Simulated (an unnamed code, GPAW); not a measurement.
**SnPbO2 (model structure) sheet: optical absorption**

A sheet has no bulk dielectric constant, so the results for SnPbO2 (model structure) are given per area. The cell was made here by substitution or stacking, whether or not such a phase is known. The cell is first relaxed with the unnamed code.

Calculated with GPAW 26.7.0; DFT, PBE, plane-wave PAW (GPAW data sets), scalar-relativistic, RPA, optical limit.

### 1. Set-up

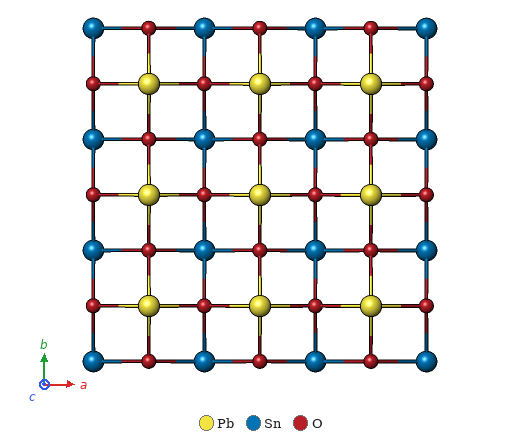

Start, viewed from above; lead yellow, tin blue, oxygen red. 3×3×1 cells are drawn. Some periodic images of atoms are drawn too.

The cell holds 4 atoms: 1 Pb, 1 Sn and 2 O. Its edges and angles: a = 3.931 Å, b = 3.931 Å, c = 28.527 Å, α = 90.0°, β = 90.0°, γ = 90.0°. The Sn of the upper face replaced by Pb in a single layer of SnO. Vacuum lies along c. The height across the vacuum is the one that the program set for its solve, not the one typed.

### 2. Relaxation

Spectra hang on bond lengths, so the cell is first brought to its minimum.

This step: DFT, PBE, plane-wave PAW, default files, scalar-relativistic, relaxation (unnamed code).

Contents of input.yaml:

```yaml
crystal:
  lattice:
    - [3.9306875425, 0.0, 0.0]
    - [-0.00126937, 3.9306873375, 0.0]
    - [0.0, 0.0, 18.32770384]
  atoms:
    - { symbol: Pb, position: [0.5, 0.5, 0.5644781] }
    - { symbol: Sn, position: [0.0, 0.0, 0.4355219] }
    - { symbol: O, position: [0.498491, 0.001509, 0.5] }
    - { symbol: O, position: [0.998491, 0.501509, 0.5] }
  periodic: [true, true, false]
kpoints:
  mp_grid: { grid: [6, 6, 1] }
scf:
  occupations: { method: fermi_dirac, width: 0.05 }
hamiltonian:
  xc: pbe
output:
  forces: true
  stress: true
relax:
  f_tol: 0.02
  max_steps: 50
  cell: {}
```

Command:

```
$ dft run input.yaml --threads 1 --pin off --max-ram 4096MiB --backend cpu --events-out ev --progress --plain --runs-dir out
```

Numbers of over 12 decimals in the logs are rounded to 6 here.

What it wrote:

```text
Warning: crystal.periodic: the lattice vector that does not repeat stood 0.000° off the slab's normal, 18.328 Å along it as the deck builds it. The run solves the slab on a vector along the normal, 28.527 Å long, with every atom where it was (on the deck's vector they left 15.96 Å outside them, and the widest stretch free of ions among them is 1.18 Å). A fractional position that the run reports is one of the run's ce [...]
crystal.periodic: the lattice vector that does not repeat stood 0.000° off the slab's normal, 18.328 Å along it as the deck builds it. The run solves the slab on a vector along the normal, 28.527 Å long, with every atom where it was (on the deck's vector they left 15.96 Å outside them, and the widest stretch free of ions among them is 1.18 Å). A fractional position that the run reports is one of the run's cell, which [...]
Engine: dft, aarch64-unknown-linux-gnu
Pseudopotentials: kind: paw
Pseudopotential: Pb, paw, valence charge 14, recommended cutoff 420 eV (normal), Pb.paw
Pseudopotential: Sn, paw, valence charge 14, recommended cutoff 420 eV (normal), Sn.paw
Pseudopotential: O, paw, valence charge 6, recommended cutoff 420 eV (normal), O.paw
Functional definition: PBE
  parameter kappa = 0.804
  parameter beta = 0.066725
  exchange = pbe_x(kappa = kappa, mu = beta*pi^2/3)
  correlation = pbe_c(beta = beta)
Crystal: 4 atoms, lattice volume = 440.750 Å³
Basis set: ecut = 420 eV, 8655 PW (Γ), exchange–correlation on 54×54×384 points (8 copies of the dense FFT grid, shifted against one another)
Bands: 24, of which v1, the nominal top of the filled ones, is band 20 counted from 1 (19 counted from 0)
Symmetry: 2 space group operations
Space group: Cm (ITA 8), of the structure as read, at distance tolerance 7.6e-5 Å
k-points: 13 of 36 (time reversal used)
Non-local potential: Pb, projectors of the file, l = 0: 2, l = 1: 2, l = 2: 2, l = 3: 2
Non-local potential: Sn, projectors of the file, l = 0: 2, l = 1: 2, l = 2: 2, l = 3: 2
Non-local potential: O, projectors of the file, l = 0: 2, l = 1: 2, l = 2: 1
PAW form: soft (Blöchl's): semilocal exchange-correlation on the pseudo side does not see the compensation charge
PAW one-centre angular grid: Pb, 590 points (default); XC on 64 Gauss nodes
PAW one-centre angular grid: Sn, 590 points (default); XC on 64 Gauss nodes
PAW one-centre angular grid: O, 110 points (default); XC on 64 Gauss nodes
Initial density: superposition of atomic densities (neutral atoms: chi_scale 0, normalization atom), corrected by the library's trained network
Initial wavefunctions: pseudopotential atomic-orbital guess
Functional: x = pbe(κ = 0.804, μ = 0.219515), c = pbe(β = 0.066725)
SCF iter   1: F=—  HF=-19065.101766 eV  |F-HF|=—  |Δ(HF+E_count)|=         —  Δρ=1.30e-3  dr2=2.29e-2  ethr=1.77e-3  ⟨swp⟩=10.2  Hψ=1917  notcnv=0
preconditioner: auto → Resta (q_TF=auto, 1.829 Å⁻¹)  ε∞=1.5  [insulator: Δε(μ)=2.646 eV  Ē_g=16.034 eV  σ=0.050 eV  W_gap=1.00  n_scr=52 (ndim 8)  ℏωp=11.2 eV  f_vac=0.779  D(μ)=0.00/eV (n_scr^D=0)  ε∞_Penn≈1.5  vacuum switching on, ρ_ref=1.9e-2 e/Å³]
SCF iter   2: F=—  HF=-19065.104551 eV  |F-HF|=—  |Δ(HF+E_count)|=   2.79e-3  Δρ=1.59e-3  dr2=1.54e-2  ethr=5.72e-5  ⟨swp⟩=3.5  Hψ=835  notcnv=0
SCF iter   3: F=—  HF=-19065.101935 eV  |F-HF|=—  |Δ(HF+E_count)|=   2.62e-3  Δρ=3.89e-4  dr2=6.34e-4  ethr=3.85e-5  ⟨swp⟩=2.8  Hψ=525  notcnv=0
SCF iter   4: F=—  HF=-19065.102948 eV  |F-HF|=—  |Δ(HF+E_count)|=   1.01e-3  Δρ=1.36e-4  dr2=1.51e-4  ethr=1.59e-6  ⟨swp⟩=3.1  Hψ=725  notcnv=0
SCF iter   5: F=—  HF=-19065.103123 eV  |F-HF|=—  |Δ(HF+E_count)|=   1.75e-4  Δρ=7.09e-5  dr2=3.58e-5  ethr=3.79e-7  ⟨swp⟩=3.2  Hψ=653  notcnv=0
SCF iter   6: F=—  HF=-19065.103277 eV  |F-HF|=—  |Δ(HF+E_count)|=   1.54e-4  Δρ=2.36e-5  dr2=3.68e-6  ethr=8.95e-8  ⟨swp⟩=3.3  Hψ=676  notcnv=0
SCF iter   7: F=—  HF=-19065.103280 eV  |F-HF|=—  |Δ(HF+E_count)|=   3.47e-6  Δρ=9.47e-6  dr2=4.24e-7  ethr=9.19e-9  ⟨swp⟩=2.6  Hψ=573  notcnv=0
SCF iter   8: F=-19065.103281 eV  HF=-19065.103281 eV  |F-HF|=1.83e-8  |Δ(HF+E_count)|=   3.44e-7  Δρ=1.61e-6  dr2=1.06e-8  ethr=2.50e-10  ⟨swp⟩=7.2  Hψ=1547  notcnv=0
SCF 1 converged in 8 iterations: F = -19065.103281 eV  dr2 = 1.06e-8
  greatest PAW one-centre occupation: 0.993 electrons in one spin orbital (limit 2), on the Sn atom at site 1 (counted from 0), in its partial waves of l = 2
relax step   1: F+E_penalty+E_count = -19065.10328079 eV  Δ(F+E_penalty+E_count) = +0.000e0 eV  max|allowed force component| = 8.983e-1 eV/Å  Δτ_max = 0.0000 Å  P = +0.665 N/m  Ω = 440.750 Å³  fix = [c, alpha, beta]  reactions: c +0.000 N/m; alpha +0.000, beta +0.000 N/m/rad  (8 SCF iters, dr2 threshold 1.00e-7 eV, accepted)
Crystal: 4 atoms, lattice volume = 441.948 Å³
Basis set: ecut = 420 eV, 8703 PW (Γ), exchange–correlation on 54×54×384 points (8 copies of the dense FFT grid, shifted against one another)
Initial density: handed on by an earlier stage of this run
Initial wavefunctions: those handed on with the density
iter 1 solved again at ethr=4.42e-4 eV; its pass at ethr=3.10e-3 eV (dr2=1.77e-1 eV) is discarded
SCF iter   1: F=—  HF=-19065.163319 eV  |F-HF|=—  |Δ(HF+E_count)|=         —  Δρ=2.31e-3  dr2=1.85e-1  ethr=4.42e-4  ⟨swp⟩=1.9  Hψ=2371  notcnv=0
preconditioner: auto → Resta (q_TF=auto, 1.828 Å⁻¹)  ε∞=1.5  [insulator: Δε(μ)=2.642 eV  Ē_g=16.006 eV  σ=0.050 eV  W_gap=1.00  n_scr=52 (ndim 8)  ℏωp=11.2 eV  f_vac=0.773  D(μ)=0.00/eV (n_scr^D=0)  ε∞_Penn≈1.5  vacuum switching on, ρ_ref=1.9e-2 e/Å³]
SCF iter   2: F=—  HF=-19065.148387 eV  |F-HF|=—  |Δ(HF+E_count)|=   1.49e-2  Δρ=2.42e-3  dr2=1.36e-1  ethr=4.42e-4  ⟨swp⟩=4.5  Hψ=868  notcnv=0  defer=1
SCF iter   3: F=—  HF=-19065.125442 eV  |F-HF|=—  |Δ(HF+E_count)|=   2.29e-2  Δρ=8.20e-4  dr2=2.77e-3  ethr=3.40e-4  ⟨swp⟩=3.5  Hψ=631  notcnv=0
SCF iter   4: F=—  HF=-19065.124969 eV  |F-HF|=—  |Δ(HF+E_count)|=   4.72e-4  Δρ=6.04e-4  dr2=1.47e-3  ethr=6.92e-6  ⟨swp⟩=3.3  Hψ=693  notcnv=0
SCF iter   5: F=—  HF=-19065.124793 eV  |F-HF|=—  |Δ(HF+E_count)|=   1.76e-4  Δρ=1.74e-4  dr2=1.02e-4  ethr=3.68e-6  ⟨swp⟩=2.3  Hψ=460  notcnv=0
SCF iter   6: F=—  HF=-19065.124966 eV  |F-HF|=—  |Δ(HF+E_count)|=   1.73e-4  Δρ=6.19e-5  dr2=1.63e-5  ethr=2.54e-7  ⟨swp⟩=3.1  Hψ=649  notcnv=0
SCF iter   7: F=—  HF=-19065.124962 eV  |F-HF|=—  |Δ(HF+E_count)|=   3.85e-6  Δρ=2.11e-5  dr2=1.70e-6  ethr=4.08e-8  ⟨swp⟩=3.2  Hψ=721  notcnv=0
SCF iter   8: F=-19065.124962 eV  HF=-19065.124962 eV  |F-HF|=5.72e-8  |Δ(HF+E_count)|=   1.72e-7  Δρ=3.09e-6  dr2=7.52e-8  ethr=1.00e-9  ⟨swp⟩=7.3  Hψ=1516  notcnv=0
SCF 2 converged in 8 iterations: F = -19065.124962 eV  dr2 = 7.52e-8
relax step   2: F+E_penalty+E_count = -19065.12496218 eV  Δ(F+E_penalty+E_count) = -2.168e-2 eV  max|allowed force component| = 6.277e-1 eV/Å  Δτ_max = 0.0684 Å  P = -0.253 N/m  Ω = 441.948 Å³  energy of the carried Pulay correction = -4.642e-4 eV  fix = [c, alpha, beta]  reactions: c -0.000 N/m; alpha -0.000, beta +0.000 N/m/rad  (8 SCF iters, dr2 threshold 4.00e-7 eV, accepted)
Crystal: 4 atoms, lattice volume = 443.894 Å³
Basis set: ecut = 420 eV, 8759 PW (Γ), exchange–correlation on 54×54×384 points (8 copies of the dense FFT grid, shifted against one another)
iter 1 solved again at ethr=5.40e-5 eV; its pass at ethr=3.10e-3 eV (dr2=2.16e-2 eV) is discarded
SCF iter   1: F=—  HF=-19065.145102 eV  |F-HF|=—  |Δ(HF+E_count)|=         —  Δρ=1.01e-3  dr2=2.25e-2  ethr=5.40e-5  ⟨swp⟩=2.2  Hψ=2060  notcnv=0
preconditioner: auto → Resta (q_TF=auto, 1.827 Å⁻¹)  ε∞=1.5  [insulator: Δε(μ)=2.297 eV  Ē_g=16.021 eV  σ=0.050 eV  W_gap=1.00  n_scr=52 (ndim 8)  ℏωp=11.1 eV  f_vac=0.775  D(μ)=0.00/eV (n_scr^D=0)  ε∞_Penn≈1.5  vacuum switching on, ρ_ref=1.9e-2 e/Å³]
SCF iter   2: F=—  HF=-19065.142761 eV  |F-HF|=—  |Δ(HF+E_count)|=   2.34e-3  Δρ=9.76e-4  dr2=1.43e-2  ethr=5.40e-5  ⟨swp⟩=3.8  Hψ=712  notcnv=0
SCF iter   3: F=—  HF=-19065.140167 eV  |F-HF|=—  |Δ(HF+E_count)|=   2.59e-3  Δρ=3.68e-4  dr2=4.06e-4  ethr=3.57e-5  ⟨swp⟩=2.6  Hψ=533  notcnv=0
SCF iter   4: F=—  HF=-19065.140240 eV  |F-HF|=—  |Δ(HF+E_count)|=   7.32e-5  Δρ=2.30e-4  dr2=2.73e-4  ethr=1.02e-6  ⟨swp⟩=2.6  Hψ=676  notcnv=0
SCF iter   5: F=—  HF=-19065.140347 eV  |F-HF|=—  |Δ(HF+E_count)|=   1.07e-4  Δρ=8.18e-5  dr2=2.59e-5  ethr=6.82e-7  ⟨swp⟩=2.8  Hψ=475  notcnv=0
SCF iter   6: F=—  HF=-19065.140349 eV  |F-HF|=—  |Δ(HF+E_count)|=   1.82e-6  Δρ=4.33e-5  dr2=1.47e-5  ethr=6.47e-8  ⟨swp⟩=3.0  Hψ=646  notcnv=0
SCF iter   7: F=—  HF=-19065.140346 eV  |F-HF|=—  |Δ(HF+E_count)|=   2.25e-6  Δρ=1.61e-5  dr2=2.02e-6  ethr=3.68e-8  ⟨swp⟩=2.4  Hψ=518  notcnv=0
SCF iter   8: F=-19065.140346 eV  HF=-19065.140346 eV  |F-HF|=5.50e-8  |Δ(HF+E_count)|=   2.24e-7  Δρ=2.89e-6  dr2=7.16e-8  ethr=1.00e-9  ⟨swp⟩=5.2  Hψ=1724  notcnv=0
SCF 3 converged in 8 iterations: F = -19065.140346 eV  dr2 = 7.16e-8
relax step   3: F+E_penalty+E_count = -19065.14034610 eV  Δ(F+E_penalty+E_count) = -1.538e-2 eV  max|allowed force component| = 9.291e-2 eV/Å  Δτ_max = 0.0366 Å  P = +0.038 N/m  Ω = 443.894 Å³  energy of the carried Pulay correction = -1.215e-3 eV  fix = [c, alpha, beta]  reactions: c +0.000 N/m; alpha +0.000, beta -0.000 N/m/rad  (8 SCF iters, dr2 threshold 4.00e-7 eV, accepted)
[...]
relax step   4: F+E_penalty+E_count = -19065.14086664 eV  Δ(F+E_penalty+E_count) = -5.205e-4 eV  max|allowed force component| = 6.490e-2 eV/Å  Δτ_max = 0.0098 Å  P = -0.031 N/m  Ω = 443.079 Å³  energy of the carried Pulay correction = -9.011e-4 eV  fix = [c, alpha, beta]  reactions: c -0.000 N/m; alpha -0.000, beta +0.000 N/m/rad  (5 SCF iters, dr2 threshold 4.00e-7 eV, accepted)
[...]
relax step   5: F+E_penalty+E_count = -19065.14096375 eV  Δ(F+E_penalty+E_count) = -9.711e-5 eV  max|allowed force component| = 1.133e-3 eV/Å  Δτ_max = 0.0045 Å  P = -0.003 N/m  Ω = 443.376 Å³  energy of the carried Pulay correction = -1.016e-3 eV  fix = [c, alpha, beta]  reactions: c -0.000 N/m; alpha -0.000, beta +0.000 N/m/rad  (5 SCF iters, dr2 threshold 2.63e-7 eV, accepted)
Initial wavefunctions: pseudopotential atomic-orbital guess (no wavefunctions were taken with the density)
iter 1 solved again at ethr=5.81e-7 eV; its pass at ethr=3.10e-3 eV (dr2=2.32e-4 eV) is discarded
SCF iter   1: F=—  HF=-19065.141313 eV  |F-HF|=—  |Δ(HF+E_count)|=         —  Δρ=2.83e-5  dr2=3.71e-7  ethr=5.81e-7  ⟨swp⟩=5.3  Hψ=3256  notcnv=0
eigensolver tolerance schedule: the retry pair's looser diagonalisation over-reported the residual by 625.39 of it (diagonalisation noise at 0.13 of the residual, at the tolerance the schedule requests for it); recorded, not acted on — ethr = c·dr2/N_el stays at c = 1.0e-1
preconditioner: auto → Resta (q_TF=auto, 1.827 Å⁻¹)  ε∞=1.5  [insulator: Δε(μ)=2.416 eV  Ē_g=16.021 eV  σ=0.050 eV  W_gap=1.00  n_scr=52 (ndim 8)  ℏωp=11.2 eV  f_vac=0.775  D(μ)=0.00/eV (n_scr^D=0)  ε∞_Penn≈1.5  vacuum switching on, ρ_ref=1.9e-2 e/Å³]
SCF iter   2: F=—  HF=-19065.141833 eV  |F-HF|=—  |Δ(HF+E_count)|=   5.20e-4  Δρ=1.43e-5  dr2=2.23e-7  ethr=9.27e-10  ⟨swp⟩=3.8  Hψ=873  notcnv=0
SCF iter   3: F=—  HF=-19065.141940 eV  |F-HF|=—  |Δ(HF+E_count)|=   1.07e-4  Δρ=9.07e-6  dr2=7.02e-8  ethr=5.58e-10  ⟨swp⟩=2.9  Hψ=549  notcnv=0
SCF iter   4: F=—  HF=-19065.142029 eV  |F-HF|=—  |Δ(HF+E_count)|=   8.90e-5  Δρ=2.86e-6  dr2=4.35e-9  ethr=1.75e-10  ⟨swp⟩=3.5  Hψ=614  notcnv=0
SCF iter   5: F=—  HF=-19065.142048 eV  |F-HF|=—  |Δ(HF+E_count)|=   1.88e-5  Δρ=7.89e-7  dr2=7.33e-10  ethr=1.09e-11  ⟨swp⟩=3.8  Hψ=674  notcnv=0
SCF iter   6: F=—  HF=-19065.142051 eV  |F-HF|=—  |Δ(HF+E_count)|=   2.73e-6  Δρ=2.70e-7  dr2=2.25e-10  ethr=1.83e-12  ⟨swp⟩=3.6  Hψ=597  notcnv=0
SCF iter   7: F=-19065.142051 eV  HF=-19065.142051 eV  |F-HF|=1.85e-9  |Δ(HF+E_count)|=   3.25e-7  Δρ=3.57e-8  dr2=7.09e-12  ethr=1.00e-12  ⟨swp⟩=7.9  Hψ=2206  notcnv=0
SCF 6 converged in 7 iterations: F = -19065.142051 eV  dr2 = 7.09e-12
relax step   6: F+E_penalty+E_count = -19065.14205116 eV  Δ(F+E_penalty+E_count) = -1.087e-3 eV  max|allowed force component| = 1.516e-3 eV/Å  Δτ_max = 0.0000 Å  P = +0.012 N/m  Ω = 443.376 Å³  fix = [c, alpha, beta]  reactions: c +0.000 N/m; alpha +0.000, beta -0.000 N/m/rad  stress off target by 1.40e-2 N/m on what of the cell is left free  SCF on the basis re-selected at this cell (its energy is not comparable with the rows above)  (7 SCF iters)
basis re-selected at this cell: Δ(F+E_penalty+E_count) = -1.087e-3 eV, ΔP = +0.015 N/m vs the last step (what re-selecting the basis moved, of the pressure what is left beyond the Pulay correction that the steps carried, after the strain that the cell walked since its last selection, with what the two solves' SCF thresholds leave and, on support functions, any second-order correction that the steps lacked; it is no m [...]
SCF converged after 7 iterations
Free energy (F): -19065.142051 eV
Harris-Foulkes:  -19065.142051 eV  (|F-HF|=1.85e-9)
Internal energy: -19065.142051 eV  (E = F + TS)
E sigma→0 (E₀):  -19065.142051 eV
Fermi energy:    -3.629785 eV
--- Per-component energies (eV) ---
  E_band       = -670.736044
  E_kinetic    = 823.383540
  E_local      = -57488.855427  (includes V_loc(G=0)·N_el)
  E_nonlocal   = 414.706410
  E_hartree    = 28377.926916
  E_xc         = -749.992798
  E_vxc        = -415.301080  (∫ρ·V_xc dr)
  E_paw        = -14857.610709  (= ΣΔE_a)
  E_vpaw       = -760.527901  (= ΣTr[D̂ρ^β])
  E_aug_tail   = 0.004796  (compensation charges beyond the density's cutoff)
  E_ewald      = 24415.295221
  E_smearing   = -0.000000  (= −TS)
  E_closure    = 0.000000  (closes the sum)
  Σ components = -19065.142051   (vs F -19065.142051, Δ=0.00e0)
--- Forces (eV/Å), atoms counted from 1 ---
  atom   1  Pb     0.00032522    -0.00032511    -0.00041871
  atom   2  Sn    -0.00041197     0.00041184     0.00151619
  atom   3  O      0.00044376     0.00035698    -0.00054934
  atom   4  O     -0.00035684    -0.00044388    -0.00054934
  max |Σ_I F_I| component: 1.20e-6 eV/Å
--- 2D stress c σ (N/m, compression-positive) ---
        0.012415      -0.001624       0.000000
       -0.001624       0.012414      -0.000000
        0.000000      -0.000000       0.000000
  P = ½ c Tr σ = 0.0124 N/m
--- Relaxed structure (5 steps of the walk, 5 accepted, 1 SCFs on fresh bases) ---
  F+E_penalty+E_count = -19065.14205116 eV   max|allowed force component| = 1.516e-3 eV/Å   (the final SCF, on the basis selected at the relaxed cell)
  cell:  # Å, volume = 443.3759 Å³
    - [3.942380, 0.000736988, 0]
    - [-0.000536158, 3.942380, 0]
    - [0, 0, 28.526942]
  atoms:
    - { symbol: Pb, position: [0.499233, 0.500767, 0.363871] }
    - { symbol: Sn, position: [-0.000730823, 0.000730823, 0.280448] }
    - { symbol: O, position: [0.499231, 0.000751203, 0.320310] }
    - { symbol: O, position: [0.999249, 0.500769, 0.320310] }
```

It took 72 s on 1 thread of Arm Neoverse V1, shared host; peak memory 0.53 GiB.

With the open boundary the program solves in a cell lengthened to 28.5 Å along the normal; volumes below are of that cell.

The steps of the relaxation:

| step | energy less that of the first step (eV) | largest force component (eV/Å) | volume (Å³) |
| --- | --- | --- | --- |
| 1 | 0.0000 | 0.8983 | 440.75 |
| 2 | -0.0217 | 0.6277 | 441.95 |
| 3 | -0.0371 | 0.0929 | 443.89 |
| 4 | -0.0376 | 0.0649 | 443.08 |
| 5 | -0.0377 | 0.0011 | 443.38 |
| 6* | -0.0388 | 0.0015 | 443.38 |

Relaxation steps marked * repeat the geometry before them on a plane-wave basis chosen anew for their cell, so energy and pressure can jump there.

The run keeps the 2 symmetry operations that it works with, so distortions that break them were not tested.

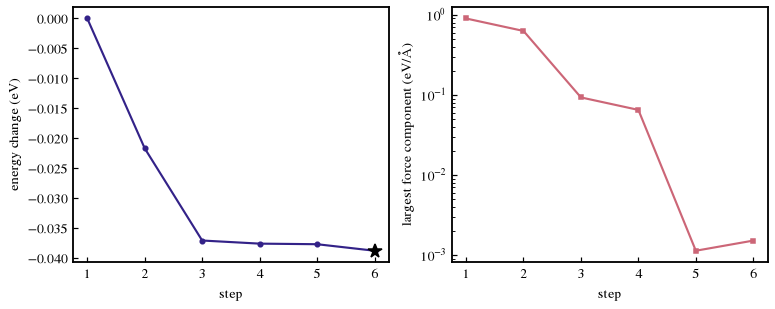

Energy and largest force along the relaxation. Stars mark steps on a basis chosen anew.

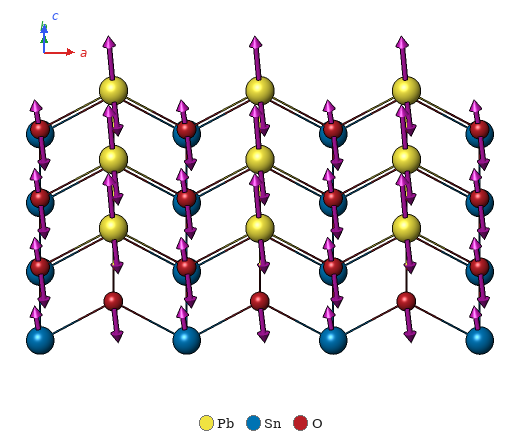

Displacements in the relaxation, exaggerated, measured against the changing cell; the longest in the cell stands for 0.03 Å. 3×3×1 cells are drawn. Some periodic images of atoms are drawn too.

```csv
cell as run,before,after,change
a (Å),3.931,3.942,+0.3 %
b (Å),3.931,3.942,+0.3 %
γ (°),90.02,90.00,-0.0 %
```

The atoms that moved most (Å, along periodic axes as changes of fractional coordinates times the final cell, across vacuum about the mean position):

| atom | dx | dy | dz | length |
| --- | --- | --- | --- | --- |
| Pb1 | -0.003 | 0.003 | 0.035 | 0.035 |
| O4 | 0.003 | -0.003 | -0.026 | 0.027 |
| O3 | 0.003 | -0.003 | -0.026 | 0.027 |
| Sn2 | -0.003 | 0.003 | 0.018 | 0.019 |

The relaxed structure:

```
Pb Sn O
1.0
     3.94238    0.00074    0.00000
    -0.00054    3.94238    0.00000
     0.00000    0.00000   28.52694
Pb Sn O
1 1 2
Direct
  0.49923 0.50077 0.36387
  0.99927 0.00073 0.28045
  0.49923 0.00075 0.32031
  0.99925 0.50077 0.32031
```

The relaxation ends with a largest force component of 0.0015 eV/Å.

(Continued in part 2 of 2.)

[Machine, clock and banner lines and Python warnings are left out of the logs.]

[Logs are printed without paths, hosts, clocks, repeated set-up lines and the standing remarks that a program may print on its own settings, such as how far it seeks lower states.]

[Hosts, paths, dates, database ids (printed as entryN), source tags and the programs' standing remarks are cut or masked in the printed files.]
